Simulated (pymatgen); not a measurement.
# X-ray and neutron powder patterns of Sc₂InC

Sc₂InC in the hexagonal space group P6₃/mmc, a = 3.350 Å and c = 15.328 Å (computed by DFT). The two patterns below are simulations from the same structure, for X-rays of 0.4592 Å and neutrons of 1.594 Å (without magnetic scattering). The axis d doesn’t depend on the wavelength, so lines of the same planes stand at the same place.

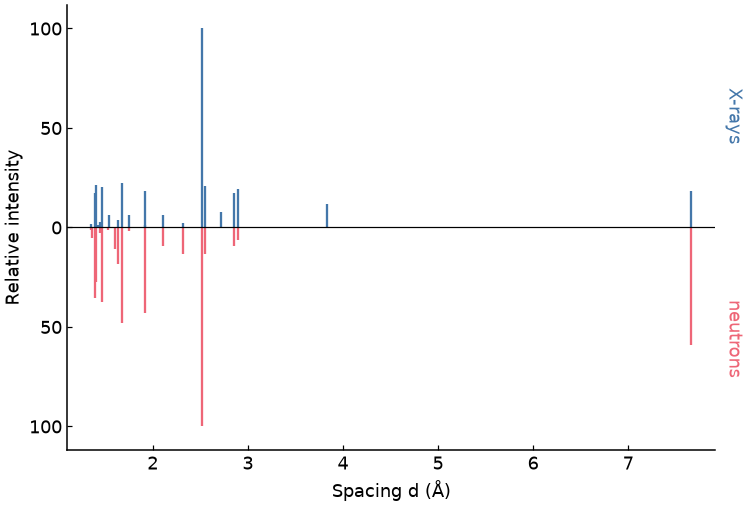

(103), at d = 2.523 Å, is the strongest line with both in the range shown. (002) goes from 18 % with X-rays to 59 % with neutrons. X-rays scatter from electrons, so In with 49 of them outweighs C with 6, and the atoms' scattering falls off towards small d. Neutrons scatter from nuclei, without such a fall-off, and with scattering lengths that have nothing to do with the number of electrons: 4.1 fm for In, 12.3 fm for Sc and 6.6 fm for C. Both patterns are scaled to their strongest line in the range shown; lines under about 1 % are missing. Whether Sc₂InC takes this structure at room conditions isn't tested here.

Wall times of the underlying runs (pymatgen, Sc2InC), all on 1 thread of Arm Neoverse V2, shared host:

| run | wall time |
| --- | --- |
| X-ray powder pattern | 1.3 s |
| neutron powder pattern | 1.3 s |
